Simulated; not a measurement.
# Dielectric function and optical constants of NaTcO4

Aim: the dielectric function of NaTcO4, and the optical constants that follow from it.

Program: an electronic-structure code. Level of theory: DFT, PBE, plane-wave PAW, default files, scalar-relativistic, independent-particle optical response without local fields. Results are calculated unless marked as measured.

## (1) The starting structure

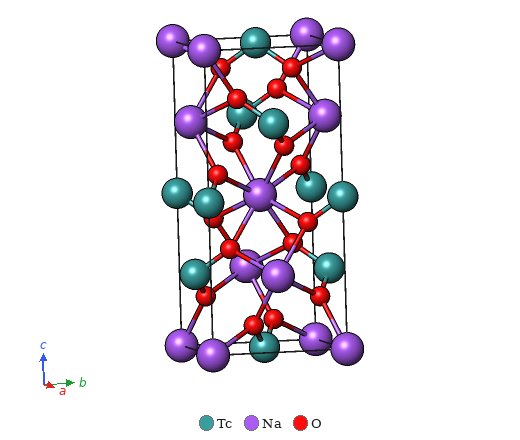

The cell as given, slightly off an axis (technetium teal, sodium purple, oxygen red). This picture shows the conventional cell, with its axes. Some periodic images of atoms are drawn too.

## (2) Ground state and bands

The self-consistent density comes first; it also tells whether there is a gap, which decides the occupations and the need for a Drude term.

This step: DFT, PBE, plane-wave PAW, default files, scalar-relativistic, ground state.

input.yaml reads:

```yaml
crystal:
  lattice:
    - [-2.64725, 2.64725, 5.8735]
    - [2.64725, -2.64725, 5.8735]
    - [2.64725, 2.64725, -5.8735]
  atoms:
    - { symbol: Tc, position: [0.5, 0.5, 0.0] }
    - { symbol: Tc, position: [0.25, 0.75, 0.5] }
    - { symbol: Na, position: [0.0, 0.0, 0.0] }
    - { symbol: Na, position: [0.75, 0.25, 0.5] }
    - { symbol: O, position: [0.56803, 0.96157, 0.86484] }
    - { symbol: O, position: [0.45319, 0.81803, 0.10646] }
    - { symbol: O, position: [0.09673, 0.70319, 0.13516] }
    - { symbol: O, position: [0.71157, 0.34673, 0.89354] }
    - { symbol: O, position: [0.18197, 0.28843, 0.63516] }
    - { symbol: O, position: [0.29681, 0.43197, 0.39354] }
    - { symbol: O, position: [0.65327, 0.54681, 0.36484] }
    - { symbol: O, position: [0.03843, 0.90327, 0.60646] }
kpoints:
  mp_grid: { grid: [6, 6, 6] }
  band_path:
    path:
      - [[0.0, 0.0, 0.0], [0.5, -0.5, 0.0], [0.5, -0.5, 0.10157012], [0.30078506, -0.30078506, 0.30078506], [0.0, 0.0, 0.0], [0.5, 0.5, -0.5], [0.69921494, 0.30078506, -0.30078506], [0.5, 0.0, 0.0], [0.75, -0.25, -0.25], [0.89842988, 0.10157012, -0.5], [0.5, 0.5, -0.5]]
      - [[0.5, -0.5, 0.0], [0.75, -0.25, -0.25]]
    npoints: 5
scf:
  occupations: { method: fermi_dirac, width: 0.05 }
  n_extra_bands: 16
hamiltonian:
  xc: pbe
  pseudopotentials: { kind: paw }
output:
  forces: true
  stress: true
  populations: true
  write_bands: true
```

The run is started by

```bash
> dft run input.yaml --threads 4 --pin off --max-ram 8192MiB --backend cpu --events-out ev --progress --plain --runs-dir out
```

Numbers of over 12 decimals in the logs are rounded to 6 here.

Output:

```text
scf.n_extra_bands = 16 over 48 filled bands (N_el = 96.0): the run solves 64 bands
Engine: dft, x86_64-unknown-linux-gnu
Pseudopotentials: kind: paw
Pseudopotential: Tc, paw, valence charge 15, recommended cutoff 500 eV (normal), Tc.paw
Pseudopotential: Na, paw, valence charge 9, recommended cutoff 420 eV (normal), Na.paw
Pseudopotential: O, paw, valence charge 6, recommended cutoff 420 eV (normal), O.paw
Functional definition: PBE
  parameter kappa = 0.804
  parameter beta = 0.066725
  exchange = pbe_x(kappa = kappa, mu = beta*pi^2/3)
  correlation = pbe_c(beta = beta)
Crystal: 12 atoms, lattice volume = 164.644 Å³
Basis set: ecut = 500 eV, 4197 PW (Γ), exchange–correlation on 108×108×108 points (8 copies of the dense FFT grid, shifted against one another)
Bands: 64, of which v1, the nominal top of the filled ones, is band 48 counted from 1 (47 counted from 0)
Symmetry: 8 space group operations
Space group: I41/a (ITA 88), of the structure as read, at distance tolerance 5.5e-5 Å
k-points: 36 of 216
Non-local potential: Tc, projectors of the file, l = 0: 3, l = 1: 3, l = 2: 2, l = 3: 2
Non-local potential: Na, projectors of the file, l = 0: 3, l = 1: 2, l = 2: 1
Non-local potential: O, projectors of the file, l = 0: 2, l = 1: 2, l = 2: 1
PAW form: soft (Blöchl's): semilocal exchange-correlation on the pseudo side does not see the compensation charge
PAW one-centre angular grid: Tc, 590 points (default); XC on 64 Gauss nodes
PAW one-centre angular grid: Na, 110 points (default); XC on 64 Gauss nodes
PAW one-centre angular grid: O, 110 points (default); XC on 64 Gauss nodes
Initial density: superposition of atomic densities (chi_scale 0.1, normalization cell, long waves kept (reshape's long-wave potential 0.02 eV rms))
Initial wavefunctions: pseudopotential atomic-orbital guess
Functional: x = pbe(κ = 0.804, μ = 0.219515), c = pbe(β = 0.066725)
SCF iter   1: F=—  HF=-18310.847400 eV  |F-HF|=—  |Δ(HF+E_count)|=         —  Δρ=6.72e-2  dr2=5.54e0  ethr=3.10e-3  ⟨swp⟩=5.9  Hψ=7969  notcnv=0  defer=100
preconditioner: auto → Resta (q_TF=auto, 2.494 Å⁻¹)  ε∞=4.3  [insulator: Δε(μ)=2.852 eV  Ē_g=12.690 eV  σ=0.050 eV  W_gap=1.00  n_scr=36 (ndim 8)  ℏωp=23.2 eV  f_vac=0.002  D(μ)=0.00/eV (n_scr^D=0)  ε∞_Penn≈4.3]
SCF iter   2: F=—  HF=-18309.197807 eV  |F-HF|=—  |Δ(HF+E_count)|=    1.65e0  Δρ=3.32e-2  dr2=1.62e0  ethr=3.10e-3  ⟨swp⟩=2.0  Hψ=4475  notcnv=0  defer=421
SCF iter   3: F=—  HF=-18308.752166 eV  |F-HF|=—  |Δ(HF+E_count)|=   4.46e-1  Δρ=7.49e-3  dr2=1.41e-1  ethr=1.69e-3  ⟨swp⟩=2.0  Hψ=3406  notcnv=0  defer=421
SCF iter   4: F=—  HF=-18308.735413 eV  |F-HF|=—  |Δ(HF+E_count)|=   1.68e-2  Δρ=2.08e-3  dr2=7.64e-3  ethr=1.47e-4  ⟨swp⟩=2.0  Hψ=3406  notcnv=0  defer=421
SCF iter   5: F=—  HF=-18308.739045 eV  |F-HF|=—  |Δ(HF+E_count)|=   3.63e-3  Δρ=5.01e-4  dr2=5.55e-4  ethr=7.96e-6  ⟨swp⟩=2.0  Hψ=2698  notcnv=0  defer=421
SCF iter   6: F=—  HF=-18308.739488 eV  |F-HF|=—  |Δ(HF+E_count)|=   4.43e-4  Δρ=1.43e-4  dr2=2.70e-5  ethr=5.79e-7  ⟨swp⟩=2.0  Hψ=3206  notcnv=0  defer=421
SCF iter   7: F=—  HF=-18308.739359 eV  |F-HF|=—  |Δ(HF+E_count)|=   1.28e-4  Δρ=3.52e-5  dr2=2.05e-6  ethr=2.81e-8  ⟨swp⟩=2.0  Hψ=3946  notcnv=0  defer=421
SCF iter   8: F=-18308.739364 eV  HF=-18308.739364 eV  |F-HF|=1.30e-7  |Δ(HF+E_count)|=   4.13e-6  Δρ=6.56e-6  dr2=9.09e-8  ethr=1.04e-10  ⟨swp⟩=10.8  Hψ=11303  notcnv=0
SCF 1 converged in 8 iterations: F = -18308.739364 eV  dr2 = 9.09e-8
  greatest PAW one-centre occupation: 0.999 electrons in one spin orbital (limit 2), on the Na atom at site 3 (counted from 0), in its partial waves of l = 0
NSCF: frozen V_eff on 57 k-points
SCF converged after 8 iterations
Free energy (F): -18308.739364 eV
Harris-Foulkes:  -18308.739364 eV  (|F-HF|=1.30e-7)
Internal energy: -18308.739364 eV  (E = F + TS)
E sigma→0 (E₀):  -18308.739364 eV
Fermi energy:    5.466308 eV
--- Per-component energies (eV) ---
  E_band       = -1181.972190
  E_kinetic    = 2862.502552
  E_local      = -9872.019051  (includes V_loc(G=0)·N_el)
  E_nonlocal   = 1190.765340
  E_hartree    = 3335.784600
  E_xc         = -1138.881116
  E_vxc        = -1431.266630  (∫ρ·V_xc dr)
  E_paw        = -8344.545406  (= ΣΔE_a)
  E_vpaw       = -603.533230  (= ΣTr[D̂ρ^β])
  E_aug_tail   = 0.008107  (compensation charges beyond the density's cutoff)
  E_ewald      = -6342.354389
  E_smearing   = -0.000000  (= −TS)
  E_closure    = -0.000000  (closes the sum)
  Σ components = -18308.739364   (vs F -18308.739364, Δ=0.00e0)
--- Forces (eV/Å), atoms counted from 1 ---
  atom   1  Tc     0.00000000     0.00000000     0.00000000
  atom   2  Tc     0.00000000     0.00000000     0.00000000
  atom   3  Na    -0.00000000     0.00000000     0.00000000
  atom   4  Na     0.00000000     0.00000000     0.00000000
  atom   5  O      0.12619954     0.20252814     0.16374823
  atom   6  O      0.20252814    -0.12619954     0.16374823
  atom   7  O     -0.12619954    -0.20252814     0.16374823
  atom   8  O     -0.20252814     0.12619954     0.16374823
  atom   9  O     -0.12619954    -0.20252814    -0.16374823
  atom  10  O     -0.20252814     0.12619954    -0.16374823
  atom  11  O      0.12619954     0.20252814    -0.16374823
  atom  12  O      0.20252814    -0.12619954    -0.16374823
  max |Σ_I F_I| component: 2.78e-17 eV/Å
--- Stress (GPa, compression-positive) ---
        3.725123      -0.000000       0.000000
        0.000000       3.725123      -0.000000
        0.000000       0.000000       3.561556
  P = ⅓ Tr σ = 3.6706 GPa (36.706 kbar)
--- Band table (eV; the first three rows and the last of 36) ---
  k-point 0: bands = [... 44 lower, 3.2339, 3.7877, 3.9781, 3.9781, 6.8668, 7.1422, 7.6650, 7.6733, ... 12 higher]
  k-point 1: bands = [... 44 lower, 3.3833, 3.6909, 3.7919, 3.9605, 7.0001, 7.2309, 7.6381, 7.6846, ... 12 higher]
  k-point 2: bands = [... 44 lower, 3.4469, 3.5350, 3.5838, 3.8322, 7.2492, 7.4423, 7.5599, 7.7011, ... 12 higher]
  k-point 35: bands = [... 44 lower, 3.7644, 3.7644, 3.8301, 3.8301, 7.1070, 7.1070, 7.4574, 7.4574, ... 12 higher]
--- Löwdin populations: 12 sites ---
  site symbol       q [e]
     0     Tc     13.2281
     1     Tc     13.2281
     2     Na      8.2540
     3     Na      8.2540
     4      O      6.5772
     5      O      6.5772
     6      O      6.5772
     7      O      6.5772
     8      O      6.5772
     9      O      6.5772
    10      O      6.5772
    11      O      6.5772
  spilling = 0.004358 (of n_electrons = 96.000000)
```

The job ended after 16 s (4 threads of AMD EPYC 7R13 (Zen 3), shared host; peak memory 1.1 GiB; 38 s of CPU time).

Read-outs, printed or worked out from the files:

- free energy: -18308.7394 eV
- Fermi energy: 5.466 eV
- gap by band count: 2.889 eV
- electrons: 96
- symmetry operations: 8
- pressure: 3.671 GPa
- gap on the k-mesh: 2.889 eV
- volume: 164.6 Å³
- gap on the path: 2.889 eV
- least direct gap on the path: 2.889 eV

There is a gap, 2.89 eV on the path, so no carriers' term is needed. The cell is left with a pressure of 3.7 GPa and forces up to 0.29 eV/Å, as it stands unrelaxed at this level.

The electronic bands at the labelled points (eV, zero at the Fermi level; v1 is the highest filled band, c1 the lowest empty one):

```
    point     v4     v3     v2     v1    c1    c2    c3    c4
        Γ  -2.23  -1.68  -1.49  -1.49  1.40  1.68  2.20  2.21
        X  -1.92  -1.92  -1.84  -1.84  1.98  1.98  2.16  2.16
        Y  -2.00  -1.89  -1.80  -1.73  1.96  1.96  2.13  2.15
        S  -1.95  -1.82  -1.66  -1.65  1.71  1.97  2.06  2.06
        Γ  -2.23  -1.68  -1.49  -1.49  1.40  1.68  2.20  2.21
        Z  -1.70  -1.70  -1.64  -1.64  1.64  1.64  1.99  1.99
       S1  -1.95  -1.82  -1.66  -1.65  1.71  1.97  2.06  2.06
        N  -1.94  -1.92  -1.74  -1.64  1.69  2.01  2.06  2.12
        P  -1.94  -1.94  -1.83  -1.83  1.98  1.98  2.16  2.16
       Y1  -2.00  -1.89  -1.80  -1.73  1.96  1.96  2.13  2.15
        Z  -1.70  -1.70  -1.64  -1.64  1.64  1.64  1.99  1.99
jump to X  -1.92  -1.92  -1.84  -1.84  1.98  1.98  2.16  2.16
        P  -1.94  -1.94  -1.83  -1.83  1.98  1.98  2.16  2.16
```

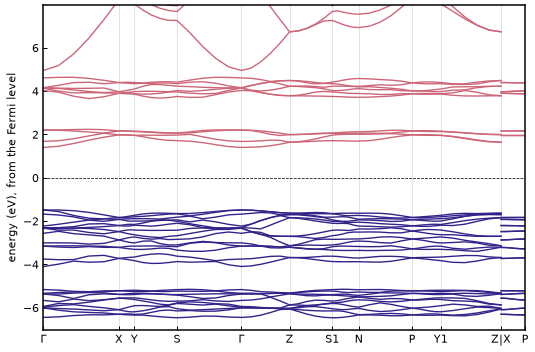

Electronic bands along the path; lines of filled and empty bands in two colours.

## (3) Spectrum

With the density converged, the vertical transitions are summed over the zone.

This step: DFT, PBE, plane-wave PAW, default files, scalar-relativistic, independent-particle optical response without local fields.

input.yaml, the sections that differ from step 2:

```yaml
kpoints:
  mp_grid: { grid: [6, 6, 6] }
scf:
  occupations: { method: fixed }
output:
  optics:
    e_range: [0, 14]
    de: 0.05
    sigma: 0.1
    nscf_kmesh: { grid: [6, 6, 6] }
    bands: { spectra_wanted_up_to: 14 }
# crystal, hamiltonian: as in step 2
```

Output:

```text
[...]
Crystal: 12 atoms, lattice volume = 164.644 Å³
Basis set: ecut = 500 eV, 4197 PW (Γ)
Bands: 60, of which v1, the nominal top of the filled ones, is band 48 counted from 1 (47 counted from 0)
Symmetry: 8 space group operations
[...]
k-points: 36 of 216
[...]
SCF iter   1: F=—  HF=-18310.854474 eV  |F-HF|=—  |Δ(HF+E_count)|=         —  Δρ=6.73e-2  dr2=5.55e0  ethr=3.10e-3  ⟨swp⟩=4.0  Hψ=6651  notcnv=0  defer=288
[...]
SCF iter  13: F=-18308.739599 eV  HF=-18308.739599 eV  |F-HF|=3.64e-12  |Δ(HF+E_count)|=  4.00e-11  Δρ=4.76e-8  dr2=4.58e-12  ethr=1.00e-12  ⟨swp⟩=10.8  Hψ=7127  notcnv=0
SCF 1 converged in 13 iterations: F = -18308.739599 eV  dr2 = 4.58e-12
[...]
NSCF: frozen V_eff on 36 k-points
[...]
output.optics: what the bands over the 97 summed would add to eps1, eps2 and the energy-loss function is held between a lower and an upper bound (10 Lanczos steps). eps1, eps2 and their loss function (loss_summed_bands) are given on every row as the summed bands alone make them. Along an axis, on a row where the two bounds hold the loss function to about 1 % of the greater of itself and 0.5 % of |1/eps|, its cell (loss_completed) is given, with the completed eps1 and eps2 that it is formed of (a cell that is left empty reads nan in the table and null in the record). The two bounds hold it so along every axis on all 281 rows up to 14.000 eV. [rest of the remark cut]
SCF converged after 13 iterations
Free energy (F): -18308.739599 eV
[...]
Internal energy: -18308.739599 eV  (E = F + TS)
E sigma→0 (E₀):  -18308.739599 eV
Fermi energy:    3.978101 eV
[...]
--- Band table (eV; the first three rows and the last of 36) ---
  k-point 0: bands = [... 44 lower, 3.2340, 3.7877, 3.9781, 3.9781, 6.8668, 7.1422, 7.6650, 7.6733, ... 8 higher]
  k-point 1: bands = [... 44 lower, 3.3833, 3.6909, 3.7920, 3.9605, 7.0001, 7.2309, 7.6381, 7.6846, ... 8 higher]
  k-point 2: bands = [... 44 lower, 3.4469, 3.5351, 3.5839, 3.8322, 7.2492, 7.4423, 7.5599, 7.7011, ... 8 higher]
  k-point 35: bands = [... 44 lower, 3.7644, 3.7644, 3.8302, 3.8302, 7.1070, 7.1070, 7.4574, 7.4574, ... 8 higher]
```

Wall time 87 s (4 threads); peak memory 2.5 GiB.

This step gave:

- electronic dielectric constant ε∞, mean over x, y and z (by symmetry where fewer were run): 5.087
- absorption onset, first axis (α over 10⁴ cm⁻¹, or the direct gap if that lies higher): 3.159 eV
- main peak of Im epsilon, first axis: 3.768 eV
- centre of weight of the strongest loss peak in the window: 8.766 eV
- photocurrent from vertical transitions in a film 500 nm thick on a perfect mirror (two passes), AM1.5G, no front reflection, all carriers collected: 1.330 mA/cm²
- least direct gap on the mesh: 2.889 eV
- bands summed: 97
- spectra valid up to: 23.84 eV
- program's estimate of the k-sum error in Im epsilon: 0.16 %
- electrons in the f-sum: 43.63

The Im ε has structure finer than the step of the table below, so its rows give means over 0.5 eV, whole bins alone (the curve runs from 0 to 14 eV). Peaks (eV: height): E ∥ x or y 3.75: 11.4, 7.45: 8.74, 9.50: 3.43; E ∥ z 3.50: 9.12, 5.90: 4.72, 7.65: 6.60, 9.35: 4.09.

The Im ε by photon energy; means over each step:

```
photon energy (eV)  E ∥ x or y  E ∥ z
               2.5           0      0
               3.0       0.107  0.281
               3.5        4.92   7.54
               4.0        9.03   6.85
               4.5        5.07   4.36
               5.0        2.16   1.94
               5.5        2.34   2.78
               6.0        3.41   4.10
               6.5        4.37   3.58
               7.0        6.57   4.46
               7.5        7.83   5.61
               8.0        5.13   4.86
               8.5        1.03   2.25
               9.0        1.16   1.85
               9.5        3.02   3.54
              10.0        2.69   2.25
              10.5        1.56   1.59
              11.0       0.735   1.05
              11.5       0.793  0.948
              12.0       0.906   1.03
              12.5       0.968   1.04
              13.0        1.01  0.917
              13.5       0.988  0.905
```

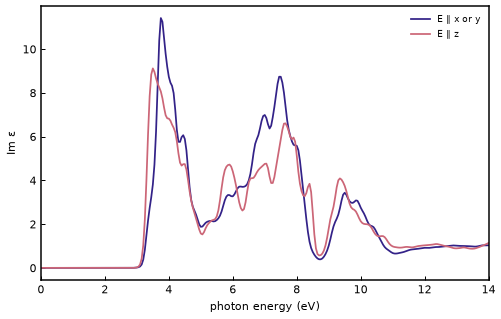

Im ε against photon energy.

Table of Re ε by photon energy:

```
photon energy (eV)  E ∥ x or y   E ∥ z
                 0        5.11    5.05
                 1        5.26    5.20
                 2        5.83    5.83
                 3        8.05    8.66
                 4        3.53    3.34
                 5        2.30    2.38
                 6        4.25    2.51
                 7        3.23    2.66
                 8       -2.31   -1.55
                 9        1.38    2.12
                10      -0.550  -0.457
                11     -0.0362  0.0557
                12       0.778   0.761
                13       0.940   0.907
                14        1.11    1.26
```

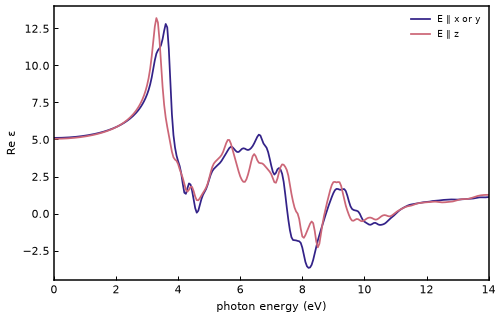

Re ε, plotted against photon energy.

Refractive index n and extinction k against photon energy:

```
photon energy (eV)  n, E ∥ x or y  k, E ∥ x or y  n, E ∥ z  k, E ∥ z
                 0           2.26              0      2.25         0
                 1           2.29              0      2.28         0
                 2           2.42              0      2.41         0
                 3           2.84        0.00285      2.94   0.00361
                 4           2.54           1.72      2.34      1.46
                 5           1.62          0.579      1.62     0.486
                 6           2.19          0.746      1.95      1.13
                 7           2.34           1.49      2.01      1.18
                 8           1.37           2.04      1.38      1.86
                 9           1.24          0.407      1.57     0.578
                10           1.06           1.30     0.929      1.15
                11          0.567          0.598     0.721     0.681
                12          0.995          0.461      1.01     0.510
                13           1.08          0.470      1.04     0.428
                14           1.15          0.450      1.22     0.468
```

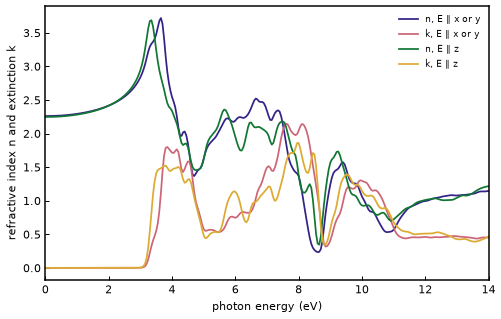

Refractive index n and extinction k, plotted against photon energy.

The reflectivity at normal incidence has structure finer than the step of the table below, so its rows give means over 1 eV, whole bins alone (the curve runs from 0 to 14 eV). Peaks (eV: height): E ∥ x or y 3.8: 38.7, 8.4: 70.2, 10.7: 33.8; E ∥ z 3.5: 35.5, 5.9: 22.7, 8.1: 39.5, 8.6: 57.2, 9.6: 28.7.

Reflectivity at normal incidence against photon energy; means over each step:

```
photon energy (eV)  E ∥ x or y (%)  E ∥ z (%)
                 1            15.5       15.3
                 2            17.3       17.3
                 3            24.0       26.2
                 4            33.7       29.6
                 5            15.9       14.7
                 6            18.6       19.2
                 7            29.1       21.9
                 8            50.6       34.4
                 9            22.4       21.7
                10            26.8       25.9
                11            19.5       15.2
                12            5.03       6.25
                13            4.85       4.68
```

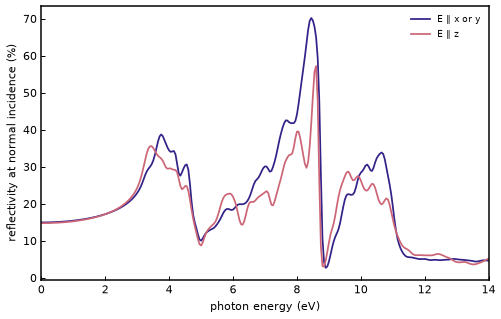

Reflectivity at normal incidence against photon energy.

Values under 1 per cm are given as 1. Absorption coefficient against photon energy:

```
photon energy (eV)  E ∥ x or y (1/cm)  E ∥ z (1/cm)
              0.00                  1             1
              1.00                  1             1
              2.00                  1             1
              3.00                867          1098
              4.00              7.0e5         5.9e5
              5.00              2.9e5         2.5e5
              6.00              4.5e5         6.9e5
              7.00              1.1e6         8.4e5
              8.00              1.7e6         1.5e6
              9.00              3.7e5         5.3e5
             10.00              1.3e6         1.2e6
             11.00              6.7e5         7.6e5
             12.00              5.6e5         6.2e5
             13.00              6.2e5         5.6e5
             14.00              6.4e5         6.6e5
```

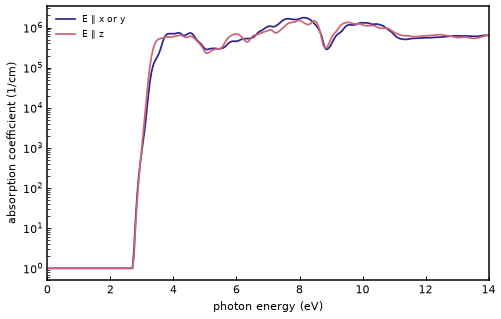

Absorption coefficient, plotted against photon energy.

At chosen wavelengths:

```
wavelength (nm)  n xy   k xy  R (%) xy     1/α xy   n z    k z  R (%) z      1/α z
           1550  2.28  0.000      15.2  over 1 mm  2.27  0.000     15.1  over 1 mm
            800  2.34  0.000      16.2  over 1 mm  2.34  0.000     16.0  over 1 mm
            633  2.41  0.000      17.1  over 1 mm  2.41  0.000     17.0  over 1 mm
            532  2.49  0.000      18.3  over 1 mm  2.50  0.000     18.4  over 1 mm
            450  2.66  0.000      20.6  over 1 mm  2.70  0.000     21.2  over 1 mm
            405  2.90  0.007      23.8     4.9 µm  3.05  0.013     25.6     2.5 µm
            308  2.51  1.713      34.2      14 nm  2.31  1.469     29.5      17 nm
```

Rows near the edge hang on the gap, which this functional as a rule makes too small, and phonon-assisted absorption is left out.

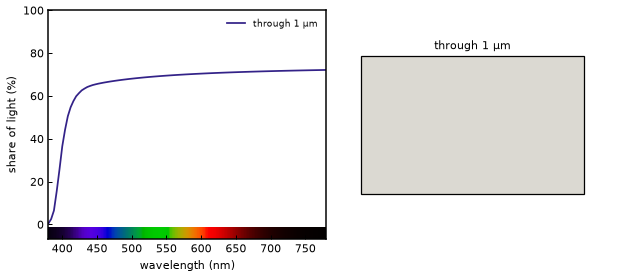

Light through 1 µm across the visible range, with the colour that it makes of daylight (sRGB).

Through 1 µm of it, D65 light comes out colourless, dimmed by reflection (x = 0.319, y = 0.337; 69 % transmitted).

The f-sum over the summed bands holds 43.6 of the cell's 96 electrons outside the frozen cores, 48 of which lie in bands more than 12 eV below the Fermi level, whose transitions come at higher energies. Up to 14 eV the strength has a mean oscillator energy of 6.5 eV, and these transitions give 85 % of ε∞ − 1 along x; the rest comes from higher ones.

[end of part 1 of 2]

[Logs are printed without paths, hosts, clocks, repeated set-up lines and the standing remarks that a program may print on its own settings, such as how far it seeks lower states.]

[Hosts, paths, dates, database ids (printed as entryN), source tags and the programs' standing remarks are cut or masked in the printed files.]
